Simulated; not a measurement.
System: FePt, space group P4/mmm (No. 123).

Structure:
```yaml
crystal:
  lattice:
    - [2.72350, 0.00000, 0.00000]
    - [0.00000, 2.72350, 0.00000]
    - [0.00000, 0.00000, 3.72000]
  atoms:
    - { symbol: Pt, position: [0.50000, 0.50000, 0.50000] }
    - { symbol: Fe, position: [0.00000, 0.00000, 0.00000] }
```

How it was computed, with an electronic-structure code: all-electron LAPW DFT, collinear spins; energies at scaled volumes of the given cell, shape and fractions fixed, counted from the fit's minimum, third-order Birch-Murnaghan fit. Level: r2SCAN, collinear spin.

k mesh 10×10×7; occupations Fermi–Dirac; smearing width 0.05 eV; potentials all electron LAPW, scalar relativistic; program settings basis error eV/atom 0.001.

Describe the result: the energy against volume. The volume takes the values 12.97, 13.24, 13.52, 13.80, 14.07, 14.35, 14.62 Å³/atom.

A third-order Birch–Murnaghan fit gives V0 = 13.94 Å³/atom, B0 = 220 GPa and B′ = 3.6. The energy is 52.44 meV/atom at volume 12.97 Å³/atom and 21.21 meV/atom at 14.62 Å³/atom; the lowest computed point is at volume 14.07 Å³/atom (0.81 meV/atom), in a single well.

```csv
volume (Å³/atom),energy (meV/atom)
12.97,52.44
13.24,26.15
13.52,9.26
13.80,1.03
14.07,0.81
14.35,7.78
14.62,21.21
```

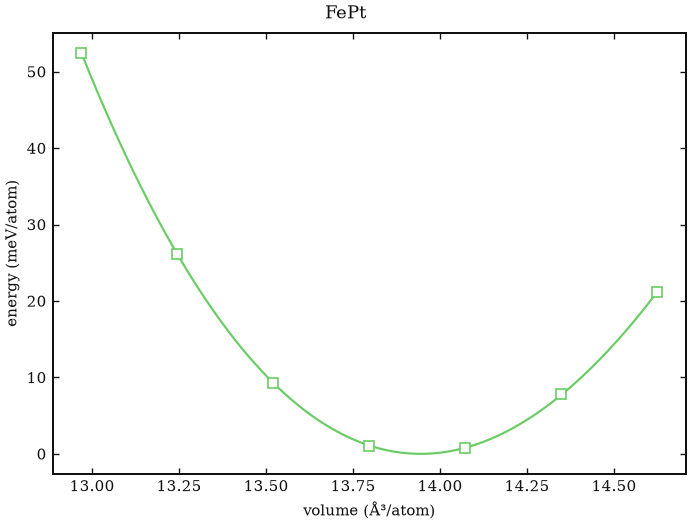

Caveats: spin-orbit coupling left out, heavy elements; shape and atomic fractions are frozen while scaling, which makes layered, chain and framework solids too stiff.

Cost: the r2SCAN equation of state behind this (2 atoms in its input) took 9 min on 2 threads of Arm Neoverse V2. The host was shared, so the time is rough. The program was a development build.
